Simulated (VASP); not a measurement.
# Band-edge properties of ZrSe2, part 7 of 10

Wanted: where the band edges of ZrSe2 lie, how heavy the carriers are and how strain moves the gap. The start is a cell from a database of measured crystal structures.

VASP 6.6.1, plane waves and PAW; the level of theory is named at each step.

So far, least gap on mesh and path (eV): step 3 (bands on a dense mesh, PBE) 0.299; step 5 (bands with spin-orbit coupling, PBE, spin-orbit coupling) 0.161; step 8 (bands on the mesh of the strain series, PBE) 0.296; step 10 (bands of the strained cell, strain hydrostatic -0.5 %, PBE) 0.231.

The database entry behind the starting cell differs from later determinations by our own check (c about 0.8 % long), so it need not match the best structure at ambient conditions.

## (12) Bands of the strained cell, strain hydrostatic 0.5 %

Level of this step: PBE; plane waves and PAW (Zr_sv, Se) (VASP).

Input file INCAR:

```
SYSTEM = ZrSe2
PREC = Accurate
ENCUT = 400
EDIFF = 1E-06
NELM = 100
ISMEAR = 0
SIGMA = 0.02
LREAL = .FALSE.
ALGO = Normal
GGA = PE
NBANDS = 25
LASPH = .TRUE.
LORBIT = 11
LWAVE = .FALSE.
LCHARG = .FALSE.
KPAR = 4
ISIF = 2
```

Input file POSCAR:

```
ZrSe2
1.0
    3.8169900000      0.0000000000      0.0000000000
   -1.9084950000      3.3056098200      0.0000000000
    0.0000000000      0.0000000000      6.2229600000
Zr Se
1 2
Direct
    0.0000000000      0.0000000000      0.0000000000
    0.3333330000      0.6666670000      0.2522593527
    0.6666670000      0.3333330000      0.7477406473
```

Input file KPOINTS:

```
Automatic mesh
0
Gamma
8 8 6
0 0 0
```

Input file KPOINTS_OPT:

```
Line mode
16
Line-mode
Reciprocal
  0.00000000   0.00000000   0.00000000 GAMMA
  0.50000000   0.00000000   0.00000000 M

  0.50000000   0.00000000   0.00000000 M
  0.33333333   0.33333333   0.00000000 K

  0.33333333   0.33333333   0.00000000 K
  0.00000000   0.00000000   0.00000000 GAMMA

  0.00000000   0.00000000   0.00000000 GAMMA
  0.00000000   0.00000000   0.50000000 A

  0.00000000   0.00000000   0.50000000 A
  0.50000000   0.00000000   0.50000000 L

  0.50000000   0.00000000   0.50000000 L
  0.33333333   0.33333333   0.50000000 H

  0.33333333   0.33333333   0.50000000 H
  0.00000000   0.00000000   0.50000000 A

  0.50000000   0.00000000   0.50000000 L
  0.50000000   0.00000000   0.00000000 M

  0.33333333   0.33333333   0.00000000 K
  0.33333333   0.33333333   0.50000000 H
```

The projector-augmented-wave data sets are Zr_sv and Se (PBE family, release 64).

Launch:

```bash
mpirun -np 4 vasp_std
```

The log of the run:

```text
[... set-up lines as in an earlier step ...]
 entering main loop
       N       E                     dE             d eps       ncg     rms          rms(c)
DAV:   1     0.129318143911E+03    0.12932E+03   -0.97026E+03  2508   0.713E+02
DAV:   2    -0.135607228543E+02   -0.14288E+03   -0.13806E+03  3108   0.197E+02
DAV:   3    -0.210881065670E+02   -0.75274E+01   -0.74495E+01  3913   0.395E+01
DAV:   4    -0.212612706203E+02   -0.17316E+00   -0.17296E+00  3366   0.504E+00
[...]
DAV:  12    -0.195769299790E+02   -0.17552E-04   -0.22267E-05  2689   0.224E-02    0.883E-03
DAV:  13    -0.195769310801E+02   -0.11012E-05   -0.14725E-06  2993   0.534E-03    0.210E-03
DAV:  14    -0.195769312422E+02   -0.16203E-06   -0.32700E-07  1986   0.253E-03
   1 F= -.19576931E+02 E0= -.19576931E+02  d E =-.411611E-33
 Start KPOINTS_OPT (optional k-point list driver)
k-point batch [1-50\144]
       N       E                     dE             ncg
DAV:   1    -0.465072758989E+04   -0.27315E+05     2532
DAV:   2    -0.118017742215E+05   -0.71510E+04     3094
DAV:   3    -0.121618061985E+05   -0.36003E+03     4013
DAV:   4    -0.121688543136E+05   -0.70481E+01     3191
DAV:   5    -0.121689345289E+05   -0.80215E-01     3410
DAV:   6    -0.121689362058E+05   -0.16769E-02     3333
DAV:   7    -0.121689362446E+05   -0.38755E-04     3051
DAV:   8    -0.121689362460E+05   -0.13958E-05     2204
DAV:   9    -0.121689362461E+05   -0.95270E-07     1973
[...]
k-point batch [101-144\144]
       N       E                     dE             ncg
DAV:   1    -0.229772021165E+02   -0.32542E+05     2272
DAV:   2    -0.595800522470E+04   -0.59350E+04     2778
DAV:   3    -0.625617514834E+04   -0.29817E+03     3437
DAV:   4    -0.626279690809E+04   -0.66218E+01     2812
DAV:   5    -0.626286975912E+04   -0.72851E-01     2984
DAV:   6    -0.626287096608E+04   -0.12070E-02     2857
DAV:   7    -0.626287098545E+04   -0.19368E-04     2566
DAV:   8    -0.626287098620E+04   -0.75358E-06     1899
```

Wall time 31 s (4 MPI ranks of Intel Xeon 6975P-C (Granite Rapids), shared host); peak memory 0.91 GiB; 98 s of CPU time.

OUTCAR, selected parts (step 12):

```text
  Total       -0.1603610     -0.1603610      0.5668137      0.0000000      0.0000000     -0.0000000
  in kB       -3.2721992     -3.2721983     11.5659505      0.0000000      0.0000000     -0.0000000
  external PRESSURE =       1.6738510 kB  Pullay stress =       0.0000000 kB

 POSITION                                       TOTAL-FORCE (eV/Angst)
 -----------------------------------------------------------------------------------
      0.00000      0.00000      0.00000        -0.000000      0.000000      0.000000
     -0.00000      2.20374      1.56980        -0.000000      0.000000     -0.000412
      1.90850      1.10187      4.65316         0.000000     -0.000000      0.000412
 -----------------------------------------------------------------------------------
    total drift:                               -0.000000     -0.000000      0.000000

  FREE ENERGIE OF THE ION-ELECTRON SYSTEM (eV)
  ---------------------------------------------------
  free  energy   TOTEN  =       -19.5769312422 eV

  energy  without entropy=      -19.5769312422  energy(sigma->0) =      -19.57693124

[... 2 parts as in an earlier step ...]

[... 1 further part left out ...]
[key lines of the parts left out:]
E-fermi :   4.3068
```

Electronic bands along the path, in eV, zero at the valence-band top; v1 is the highest filled band, c1 the lowest empty one:

| point | v4 | v3 | v2 | v1 | c1 | c2 | c3 | c4 |
| --- | --- | --- | --- | --- | --- | --- | --- | --- |
| Γ | -2.64 | -0.06 | -0.06 | 0.00 | 1.05 | 1.05 | 1.52 | 4.20 |
| M | -2.63 | -2.44 | -2.13 | -1.35 | 0.54 | 2.47 | 2.81 | 4.73 |
| K | -3.48 | -2.29 | -2.29 | -1.74 | 1.69 | 2.54 | 2.54 | 3.97 |
| Γ | -2.64 | -0.06 | -0.06 | 0.00 | 1.05 | 1.05 | 1.52 | 4.20 |
| A | -2.59 | -2.05 | -0.23 | -0.23 | 1.02 | 1.02 | 1.88 | 4.58 |
| L | -2.62 | -2.49 | -1.03 | -0.98 | 0.35 | 2.47 | 2.79 | 4.36 |
| H | -3.30 | -2.35 | -1.98 | -1.98 | 1.75 | 2.15 | 2.15 | 4.77 |
| A | -2.59 | -2.05 | -0.23 | -0.23 | 1.02 | 1.02 | 1.88 | 4.58 |
| jump to L | -2.62 | -2.49 | -1.03 | -0.98 | 0.35 | 2.47 | 2.79 | 4.36 |
| M | -2.63 | -2.44 | -2.13 | -1.35 | 0.54 | 2.47 | 2.81 | 4.73 |
| jump to K | -3.48 | -2.29 | -2.29 | -1.74 | 1.69 | 2.54 | 2.54 | 3.97 |
| H | -3.30 | -2.35 | -1.98 | -1.98 | 1.75 | 2.15 | 2.15 | 4.77 |

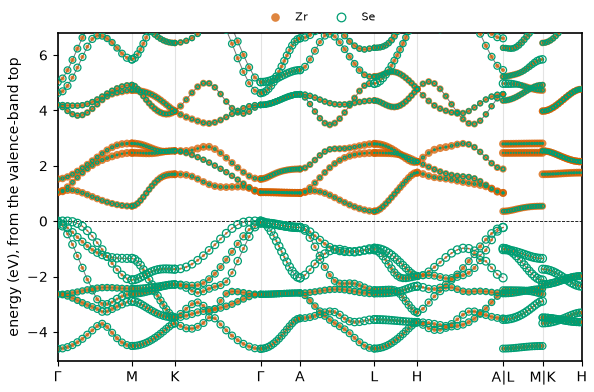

Electronic bands along the path; dots are coloured as in the legend, and their area grows with the weight.

For the least gap on mesh and path, step 8 gave 0.296 eV; this run, with strain hydrostatic 0.5 %, gives 0.355 eV.

## (13) Strained cell, atoms relaxed, strain along x -0.5 %

Edit INCAR of step 12 so:

```diff
@@ -10,3 +10,3 @@
 GGA = PE
-NBANDS = 25
+NBANDS = 18
 LASPH = .TRUE.
@@ -16,2 +16,5 @@
 KPAR = 4
+IBRION = 2
+NSW = 30
 ISIF = 2
+EDIFFG = -0.003
```

Input file POSCAR:

```
ZrSe2
1.0
    3.7790100000      0.0000000000      0.0000000000
   -1.8895050000      3.2891640000      0.0000000000
    0.0000000000      0.0000000000      6.1920000000
Zr Se
1 2
Direct
    0.0000000000      0.0000000000      0.0000000000
    0.3333330000      0.6666670000      0.2546983659
    0.6666670000      0.3333330000      0.7453016341
```

KPOINTS is that of step 12.

Launch:

```bash
mpirun -np 4 vasp_std
```

The log of the run:

```text
[... set-up lines as in an earlier step ...]
 entering main loop
       N       E                     dE             d eps       ncg     rms          rms(c)
DAV:   1     0.144157570741E+03    0.14416E+03   -0.10212E+04  4104   0.994E+02
DAV:   2    -0.130464572649E+02   -0.15720E+03   -0.15407E+03  5378   0.254E+02
DAV:   3    -0.210268777238E+02   -0.79804E+01   -0.79487E+01  6724   0.525E+01
DAV:   4    -0.211935396987E+02   -0.16666E+00   -0.16650E+00  5768   0.656E+00
[...]
DAV:  12    -0.195713434364E+02   -0.10521E-04   -0.24454E-05  4550   0.298E-02    0.874E-03
DAV:  13    -0.195713445932E+02   -0.11568E-05   -0.15657E-06  4800   0.718E-03    0.277E-03
DAV:  14    -0.195713446485E+02   -0.55338E-07   -0.55532E-07  2886   0.394E-03
   1 F= -.19571345E+02 E0= -.19571345E+02  d E =-.195713E+02
[... from here on, the cycles between the ionic steps are left out ...]
   2 F= -.19571514E+02 E0= -.19571514E+02  d E =-.169064E-03
   3 F= -.19571576E+02 E0= -.19571576E+02  d E =-.231297E-03
   4 F= -.19571576E+02 E0= -.19571576E+02  d E =-.231250E-03
   5 F= -.19571580E+02 E0= -.19571580E+02  d E =-.379038E-05
   6 F= -.19571582E+02 E0= -.19571582E+02  d E =-.655593E-05
[...]
reached required accuracy - stopping structural energy minimisation
```

Wall time 43 s (4 MPI ranks); peak memory 0.96 GiB; 2.2 min of CPU time.

OUTCAR, selected parts (step 13):

```text
  Total        0.4156636      0.2062897      0.6853420      0.0000000     -0.0091462      0.0000000
  in kB        8.6528269      4.2943121     14.2666957      0.0000000     -0.1903960      0.0000000
  external PRESSURE =       9.0712782 kB  Pullay stress =       0.0000000 kB

 POSITION                                       TOTAL-FORCE (eV/Angst)
 -----------------------------------------------------------------------------------
     -0.00000      0.00000      0.00000        -0.000000      0.000000      0.000000
     -0.00000      2.19020      1.58145         0.000000     -0.000336      0.000566
      1.88951      1.09896      4.61055        -0.000000      0.000336     -0.000566
 -----------------------------------------------------------------------------------
    total drift:                               -0.000000      0.000000      0.000000

  FREE ENERGIE OF THE ION-ELECTRON SYSTEM (eV)
  ---------------------------------------------------
  free  energy   TOTEN  =       -19.5715824545 eV

  energy  without entropy=      -19.5715824545  energy(sigma->0) =      -19.57158245

[... 1 part as in an earlier step ...]

[... 3 further parts left out ...]
[key lines of the parts left out:]
E-fermi :   4.4609
```

The run keeps the 4 symmetry operations of its start, so it cannot find a distortion of lower symmetry.

Relaxation path:

| step | energy less that of the first step (eV) | largest force (eV/Å) |
| --- | --- | --- |
| 1 | 0.0000 | 0.0479 |
| 2 | -0.0002 | 0.0255 |
| 3 | -0.0002 | 0.0062 |
| 4 | -0.0002 | 0.0062 |
| 5 | -0.0002 | 0.0040 |
| 6 | -0.0002 | 0.0007 |

The relaxed structure:

```cif
data_structure
_symmetry_space_group_name_H-M 'P 1'
_symmetry_Int_Tables_number 1
_cell_length_a 3.7790
_cell_length_b 3.7933
_cell_length_c 6.1920
_cell_angle_alpha 90.000
_cell_angle_beta 90.000
_cell_angle_gamma 119.876
_cell_volume 76.97
loop_
_atom_site_label
_atom_site_type_symbol
_atom_site_fract_x
_atom_site_fract_y
_atom_site_fract_z
_atom_site_occupancy
Zr1 Zr 0.00000 0.00000 0.00000 1
Se2 Se 0.33294 0.66588 0.25540 1
Se3 Se 0.66706 0.33412 0.74460 1
```

First to last step the energy falls by 0.000 eV; the largest move, 0.005 Å, is that of Se3 and 1 other atom alike.

## (14) Bands of the strained cell, strain along x -0.5 %

Edit INCAR of step 13 so:

```diff
@@ -10,3 +10,3 @@
 GGA = PE
-NBANDS = 18
+NBANDS = 25
 LASPH = .TRUE.
@@ -16,5 +16,2 @@
 KPAR = 4
-IBRION = 2
-NSW = 30
 ISIF = 2
-EDIFFG = -0.003
```

Input file POSCAR:

```
ZrSe2
1.0
    3.7790100000      0.0000000000      0.0000000000
   -1.8895050000      3.2891640000      0.0000000000
    0.0000000000      0.0000000000      6.1920000000
Zr Se
1 2
Direct
    0.0000000000      0.0000000000      0.0000000000
    0.3329418454      0.6658846909      0.2554017649
    0.6670581546      0.3341153091      0.7445982351
```

KPOINTS is that of step 13.

Input file KPOINTS_OPT:

```
Line mode
16
Line-mode
Reciprocal
  0.00000000   0.00000000   0.00000000 GAMMA
 -0.66500422   0.33250211   0.00000000 X

 -0.66500422   0.33250211   0.00000000 X
 -0.50000000   0.00000000   0.00000000 S

 -0.50000000   0.00000000   0.00000000 S
 -0.50000000   0.00000000   0.50000000 R

 -0.50000000   0.00000000   0.50000000 R
 -0.66500422   0.33250211   0.50000000 A

 -0.66500422   0.33250211   0.50000000 A
  0.00000000   0.00000000   0.50000000 Z

  0.00000000   0.00000000   0.50000000 Z
  0.00000000   0.00000000   0.00000000 GAMMA

  0.00000000   0.00000000   0.00000000 GAMMA
  0.00000000  -0.50000000   0.00000000 Y

  0.00000000  -0.50000000   0.00000000 Y
 -0.33499578  -0.33250211   0.00000000 X1

 -0.33499578  -0.33250211   0.00000000 X1
 -0.33499578  -0.33250211   0.50000000 A1

 -0.33499578  -0.33250211   0.50000000 A1
  0.00000000  -0.50000000   0.50000000 T

  0.00000000  -0.50000000   0.50000000 T
  0.00000000  -0.50000000   0.00000000 Y

  0.00000000   0.00000000   0.50000000 Z
  0.00000000  -0.50000000   0.50000000 T
```

Launch:

```bash
mpirun -np 4 vasp_std
```

The log of the run:

```text
[... set-up lines as in an earlier step ...]
 entering main loop
       N       E                     dE             d eps       ncg     rms          rms(c)
DAV:   1     0.132158600632E+03    0.13216E+03   -0.97690E+03  5724   0.716E+02
DAV:   2    -0.135319338334E+02   -0.14569E+03   -0.14059E+03  7117   0.200E+02
DAV:   3    -0.210438929632E+02   -0.75120E+01   -0.74377E+01  8820   0.396E+01
DAV:   4    -0.212002533136E+02   -0.15636E+00   -0.15618E+00  7451   0.494E+00
[...]
DAV:  11    -0.195715634387E+02    0.13133E-04   -0.42556E-05  7002   0.317E-02    0.250E-02
DAV:  12    -0.195715814116E+02   -0.17973E-04   -0.22378E-05  6119   0.230E-02    0.771E-03
DAV:  13    -0.195715822700E+02   -0.85835E-06   -0.11088E-06  6908   0.468E-03
   1 F= -.19571582E+02 E0= -.19571582E+02  d E =-.365548E-16
 Start KPOINTS_OPT (optional k-point list driver)
k-point batch [1-114\192]
       N       E                     dE             ncg
DAV:   1    -0.997860845579E+04   -0.66201E+05     5740
DAV:   2    -0.263524551237E+05   -0.16374E+05     7102
DAV:   3    -0.271986624289E+05   -0.84621E+03     8943
DAV:   4    -0.272147731781E+05   -0.16111E+02     7379
DAV:   5    -0.272149833905E+05   -0.21021E+00     7857
DAV:   6    -0.272149869075E+05   -0.35170E-02     7582
DAV:   7    -0.272149869775E+05   -0.70001E-04     6984
DAV:   8    -0.272149869796E+05   -0.21032E-05     5197
DAV:   9    -0.272149869798E+05   -0.17487E-06     4802
k-point batch [115-192\192]
       N       E                     dE             ncg
DAV:   1     0.133797463506E+04   -0.59035E+05     3908
DAV:   2    -0.971902788221E+04   -0.11057E+05     4794
DAV:   3    -0.102762992376E+05   -0.55727E+03     6281
DAV:   4    -0.102876705114E+05   -0.11371E+02     4909
DAV:   5    -0.102878086193E+05   -0.13811E+00     5335
DAV:   6    -0.102878113875E+05   -0.27682E-02     5039
DAV:   7    -0.102878114808E+05   -0.93267E-04     4636
DAV:   8    -0.102878114847E+05   -0.39227E-05     3531
DAV:   9    -0.102878114849E+05   -0.22575E-06     2998
```

The job ended after 50 s (4 MPI ranks; peak memory 1.3 GiB; 2.6 min of CPU time).

OUTCAR, selected parts (step 14):

```text
  Total        0.4132573      0.2099976      0.6858083      0.0000000     -0.0055350      0.0000000
  in kB        8.6027350      4.3714989     14.2764034      0.0000000     -0.1152222      0.0000000
  external PRESSURE =       9.0835458 kB  Pullay stress =       0.0000000 kB

 POSITION                                       TOTAL-FORCE (eV/Angst)
 -----------------------------------------------------------------------------------
      0.00000      0.00000      0.00000         0.000000      0.000000      0.000000
     -0.00000      2.19020      1.58145         0.000000     -0.000053      0.000375
      1.88951      1.09896      4.61055        -0.000000      0.000053     -0.000375
 -----------------------------------------------------------------------------------
    total drift:                               -0.000000     -0.000000      0.000000

  FREE ENERGIE OF THE ION-ELECTRON SYSTEM (eV)
  ---------------------------------------------------
  free  energy   TOTEN  =       -19.5715822700 eV

  energy  without entropy=      -19.5715822700  energy(sigma->0) =      -19.57158227

[... 1 part as in an earlier step ...]

[... 2 further parts left out ...]
[key lines of the parts left out:]
E-fermi :   4.4304
```

The run ends at a pressure of 0.91 GPa, with forces up to 3.8e-4 eV/Å.

## (15) Strained cell, atoms relaxed, strain along x 0.5 %

Edit INCAR of step 14 so:

```diff
@@ -10,3 +10,3 @@
 GGA = PE
-NBANDS = 25
+NBANDS = 18
 LASPH = .TRUE.
@@ -16,2 +16,5 @@
 KPAR = 4
+IBRION = 2
+NSW = 30
 ISIF = 2
+EDIFFG = -0.003
```

Input file POSCAR:

```
ZrSe2
1.0
    3.8169900000      0.0000000000      0.0000000000
   -1.9084950000      3.2891640000      0.0000000000
    0.0000000000      0.0000000000      6.1920000000
Zr Se
1 2
Direct
    0.0000000000      0.0000000000      0.0000000000
    0.3333330000      0.6666670000      0.2546983659
    0.6666670000      0.3333330000      0.7453016341
```

KPOINTS is that of step 14.

Launch:

```bash
mpirun -np 4 vasp_std
```

The log of the run:

```text
[... set-up lines as in an earlier step ...]
 entering main loop
       N       E                     dE             d eps       ncg     rms          rms(c)
DAV:   1     0.143832432637E+03    0.14383E+03   -0.10173E+04  4104   0.995E+02
DAV:   2    -0.131473466687E+02   -0.15698E+03   -0.15389E+03  5360   0.253E+02
DAV:   3    -0.210669245712E+02   -0.79196E+01   -0.78886E+01  6734   0.523E+01
DAV:   4    -0.212395672621E+02   -0.17264E+00   -0.17245E+00  5874   0.659E+00
[...]
DAV:  12    -0.195734057332E+02   -0.10033E-04   -0.23390E-05  4534   0.289E-02    0.894E-03
DAV:  13    -0.195734070051E+02   -0.12719E-05   -0.18715E-06  4910   0.782E-03    0.240E-03
DAV:  14    -0.195734070108E+02   -0.57566E-08   -0.40604E-07  2768   0.337E-03
   1 F= -.19573407E+02 E0= -.19573407E+02  d E =-.195734E+02
[...]
2 F= -.19573540E+02 E0= -.19573540E+02  d E =-.132712E-03
[...]
3 F= -.19573596E+02 E0= -.19573596E+02  d E =-.188533E-03
[...]
4 F= -.19573600E+02 E0= -.19573600E+02  d E =-.470355E-05
[...]
5 F= -.19573603E+02 E0= -.19573603E+02  d E =-.716419E-05
[...]
reached required accuracy - stopping structural energy minimisation
```

Wall time 41 s (4 MPI ranks); peak memory 0.96 GiB.

Parts of OUTCAR (step 15):

```text
  Total       -0.0967003      0.1072227      0.6505640      0.0000000      0.0088301      0.0000000
  in kB       -1.9929713      2.2098346     13.4079735      0.0000000      0.1819853      0.0000000
  external PRESSURE =       4.5416122 kB  Pullay stress =       0.0000000 kB

 POSITION                                       TOTAL-FORCE (eV/Angst)
 -----------------------------------------------------------------------------------
      0.00000      0.00000      0.00000        -0.000000      0.000000      0.000000
     -0.00000      2.19530      1.57316         0.000000      0.000389      0.000035
      1.90850      1.09386      4.61884        -0.000000     -0.000389     -0.000035
 -----------------------------------------------------------------------------------
    total drift:                                0.000000      0.000000     -0.000000

  FREE ENERGIE OF THE ION-ELECTRON SYSTEM (eV)
  ---------------------------------------------------
  free  energy   TOTEN  =       -19.5736027084 eV

  energy  without entropy=      -19.5736027084  energy(sigma->0) =      -19.57360271

[... 2 parts as in an earlier step ...]

[... 2 further parts left out ...]
[key lines of the parts left out:]
E-fermi :   4.4415
```

Hardly anything moved in the relaxation; the energy changed by under 0.2 meV an atom.

(Continued in part 8 of 10.)

[Lines on the potential files, build, host, timing and source positions are cut from VASP's logs without a mark.]

[Logs are printed without paths, hosts, clocks, repeated set-up lines and the standing remarks that a program may print on its own settings, such as how far it seeks lower states.]

[Hosts, paths, dates, database ids (printed as entryN), source tags and the programs' standing remarks are cut or masked in the printed files.]

[In band tables of VASP the shares of atoms and orbitals are scaled to a sum of 1 inside the atoms' spheres.]
